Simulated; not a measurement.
# Electron bands of InGaCdS₄

A slab with the composition InGaCdS₄, 9.5 Å thick, with a = 3.802 Å in the plane. The plot shows bands computed with PBEsol and spin–orbit coupling (a plane-wave cutoff of 420 eV and 12 × 12 × 1 k-points). Zero is the top of the valence band.

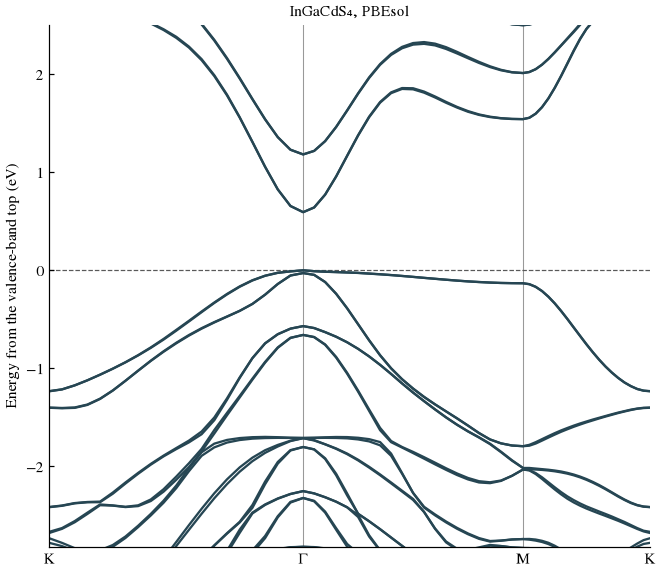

Both band edges lie at Γ on this path. The gap is 0.59 eV and direct on this path, to within 0.01 eV. PBEsol as a rule gives too small a gap, so the measured one is probably larger.

The run (SCF and bands, PBEsol, spin-orbit, CdInGaS4, 7 atoms, k-mesh 12×12×1, cutoff 420 eV) took 2 min on 4 threads of Intel Xeon at 2.60GHz (Ice Lake), shared host.
